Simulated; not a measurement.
# Structure of InSb

InSb in the cubic space group F4̄3m, with a = 6.635 Å. Cell and atoms were relaxed with PBE.

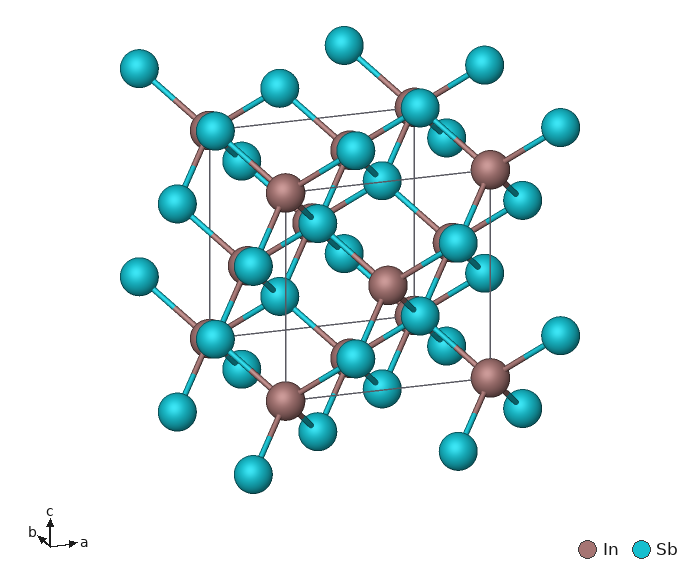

The frame is the conventional cell. Atoms beyond the cell are drawn where they complete the neighbours of those inside.

Each In has four Sb neighbours, 2.87 Å away, at the corners of a regular tetrahedron. The InSb₄ tetrahedra share corners with one another. Each Sb is bound to four In. Taken together, the bonds run through the whole crystal in three dimensions.

With 4 formula units in a cell of 292.1 Å³ the density is 5.38 g/cm³.

Run time: 8.7 s on 8 threads of Arm Neoverse V2, shared host (cell relaxation, PBE, InSb, 2 atoms, k-mesh 14×14×14, cutoff 420 eV).
